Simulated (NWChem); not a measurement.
**B3LYP/6-31G(d) (Cartesian functions) run of NClO (nitrosyl chloride)**

Aim: the vertical ionisation energy of NClO (nitrosyl chloride) at B3LYP/6-31G* (Cartesian functions), from 2 runs. 

The results are computed with NWChem 7.3.0.

8 further runs of the same task are left out: 5 that didn't finish, 3 set aside as unsound or not needed. Runs told in other sessions of the task aren't counted.

**What was measured.**

NIST CCCBDB quotes, for the gas: dipole moment 1.9 D.

The runs below are set against these values where they give the same quantity.

### 1 The system as given

NClO: 3 atoms, total charge 0, spin state singlet. SMILES: `O=NCl`. The coordinates come from a PBE0-D4/def2-TZVP relaxation.

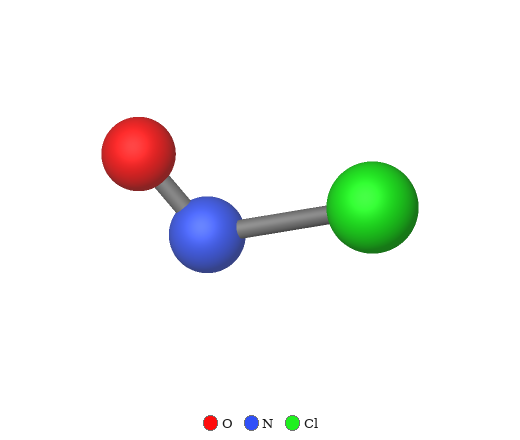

The structure, seen from a chosen angle (oxygen red, nitrogen blue, chlorine green).

### 2 Energy and forces at B3LYP/6-31G(d) (Cartesian functions)

File mol.xyz:

```xyz
3
ClNO
O      1.000080    -0.338330     0.513880
N      0.052050    -0.599550    -0.035840
Cl    -1.052130     0.937900    -0.478040
```

File mol.nw:

```
START mol
TITLE "ClNO"
memory total 2200 mb

GEOMETRY units angstrom noautosym nocenter noautoz
load format xyz mol.xyz
END

BASIS
* library 6-31G*
END

DFT
xc b3lyp
grid xfine
convergence energy 1e-08
iterations 100
mulliken
noprint "final vectors analysis"
END

TASK dft gradient
```

Launch:

```
$ nwchem mol.nw > mol.out
```

The program printed, cut to the lines that bear on the results:

```text
[...]
          Wavefunction type:  closed shell.
          No. of atoms     :     3
          No. of electrons :    32
[...]
          Charge           :     0
          Spin multiplicity:     1
[...]
          AO basis - number of functions:    49
[...]
              XC Information
              --------------
                         B3LYP Method XC Potential
                     Hartree-Fock (Exact) Exchange  0.200
                        Slater Exchange Functional  0.800 local
                    Becke 1988 Exchange Functional  0.720 non-local
              Lee-Yang-Parr Correlation Functional  0.810
                  VWN I RPA Correlation Functional  0.190 local
[...]
 d= 0,ls=0.0,diis     1   -589.9310258010 -6.76D+02  6.25D-02  1.32D+00     1.1
[...]
 d= 0,ls=0.0,diis    12   -590.0838627049 -5.78D-09  8.52D-07  1.84D-09     9.2
         Total DFT energy =     -590.083862704877
      One electron energy =     -983.513834439381
           Coulomb energy =      350.759697505696
    Exchange-Corr. energy =      -43.579194480835
 Nuclear repulsion energy =       86.249468709643
[...]
      Total Density - Mulliken Population Analysis
     ---------------------------------------------
    Atom       Charge   Shell Charges
 -----------   ------   -------------------------------------------------------
    1 O    8     8.04   1.99  0.95  2.83  0.95  1.28  0.03
    2 N    7     6.86   1.99  0.94  2.11  0.94  0.83  0.05
    3 Cl  17    17.11   2.00  1.99  5.97  1.49  3.54  0.54  1.61 -0.03
[...]
  wavefunction    = closed shell
                         DFT ENERGY GRADIENTS
    atom               coordinates                        gradient
                 x          y          z           x          y          z
   1 O       1.889877  -0.639351   0.971092   -0.038503  -0.009434  -0.022200
   2 N       0.098360  -1.132985  -0.067728    0.030783   0.019174   0.019000
   3 Cl     -1.988237   1.772374  -0.903365    0.007719  -0.009740   0.003200
[...]
```

It took 12 s on 1 thread of Intel Xeon Platinum 8259CL at 2.50GHz (Skylake/Cascade Lake), shared host; peak memory 0.12 GiB.

### 3 The doublet cation: a single-point energy at UB3LYP/6-31G(d) (Cartesian functions)

File struct.xyz:

```xyz
3
nitrosyl chloride
O      1.000080    -0.338330     0.513880
N      0.052050    -0.599550    -0.035840
Cl    -1.052130     0.937900    -0.478040
```

File run.py:

```python
from ase.io import read
from ase.calculators.nwchem import NWChem

atoms = read('struct.xyz')

calc = NWChem(
    label='struct',
    theory='dft',
    memory='2200 mb',
    basis='6-31G*',
    charge=1,
    dft={'xc': 'b3lyp', 'mult': '2', 'grid': 'xfine', 'convergence': 'energy 1e-08', 'iterations': '100', 'mulliken': None},
    task='energy',
)
atoms.calc = calc

print(f"energy = {atoms.get_potential_energy():.6f} eV")
```

Launch:

```
$ export ASE_NWCHEM_COMMAND="nwchem PREFIX.nwi > PREFIX.nwo"
$ python run.py
```

The program printed:

```text
energy = -16045.659642 eV
```

The calculator wrote struct.nwi:

```
title "struct"

permanent_dir struct

scratch_dir struct

start struct

geometry units angstrom nocenter noautosym noautoz
  O  1.0000800000000001e+00 -3.3833000000000002e-01 5.1388000000000000e-01
  N  5.2049999999999999e-02 -5.9955000000000003e-01 -3.5839999999999997e-02
  Cl -1.0521300000000000e+00 9.3789999999999996e-01 -4.7804000000000002e-01
end

charge 1

memory 2200 mb

basis noprint
   * library 6-31G*
end

dft
  xc b3lyp
  mult 2
  grid xfine
  convergence energy 1e-08
  iterations 100
  mulliken
end

task dft energy
```

struct.nwo, cut to the lines that bear on the results:

```text
[...]
          Wavefunction type:  spin polarized.
          No. of atoms     :     3
          No. of electrons :    31
[...]
          Charge           :     1
          Spin multiplicity:     2
[...]
          AO basis - number of functions:    49
[...]
              XC Information
              --------------
                         B3LYP Method XC Potential
                     Hartree-Fock (Exact) Exchange  0.200
                        Slater Exchange Functional  0.800 local
                    Becke 1988 Exchange Functional  0.720 non-local
              Lee-Yang-Parr Correlation Functional  0.810
                  VWN I RPA Correlation Functional  0.190 local
[...]
 d= 0,ls=0.0,diis     1   -589.3968855103 -6.76D+02  3.91D-02  5.95D-01     1.4
[...]
 d= 0,ls=0.0,diis    17   -589.6671205157 -5.48D-09  1.19D-06  8.13D-10    19.4
[...]
         Total DFT energy =     -589.667120515734
      One electron energy =     -972.959920029262
           Coulomb energy =      340.221098331272
    Exchange-Corr. energy =      -43.177767527387
 Nuclear repulsion energy =       86.249468709643
[...]
      Total Density - Mulliken Population Analysis
     ---------------------------------------------
    Atom       Charge   Shell Charges
 -----------   ------   -------------------------------------------------------
    1 O    8     7.80   1.99  0.99  2.75  0.93  1.09  0.04
    2 N    7     6.68   1.99  0.95  2.09  0.86  0.73  0.05
    3 Cl  17    16.51   2.00  1.99  5.97  1.57  3.41  0.45  1.15 -0.03
[...]
      <S2> =      0.7671 (Exact =     0.7500)
[...]
```

It took 21 s on 1 thread of Intel Xeon Platinum 8259CL at 2.50GHz (Skylake/Cascade Lake), shared host; peak memory 0.12 GiB.

### 4 Summary of results

At B3LYP/6-31G* (Cartesian functions):

```
                                          quantity          value
                        singlet NClO: total energy  -590.08386 Eh
                       singlet NClO: dipole moment         1.86 D
            singlet NClO: largest force on an atom     2.336 eV/Å
                      doublet cation: total energy  -589.66712 Eh
doublet cation: HOMO energy (highest over α and β)      -16.80 eV
 doublet cation: LUMO energy (lowest over α and β)      -14.41 eV
                              doublet cation: ⟨S²⟩          0.767
vertical ionisation energy (to the doublet cation)      11.340 eV
```

Removing an electron at fixed nuclei costs 11.34 eV (262 kcal/mol). The largest force (singlet NClO) is 2.34 eV/Å: the shape isn't a stationary point for this species at this level. At B3LYP/6-31G*: The measured dipole moment is 1.90 D (NIST CCCBDB); the computed value is 0.04 D (2.4 %) too low.
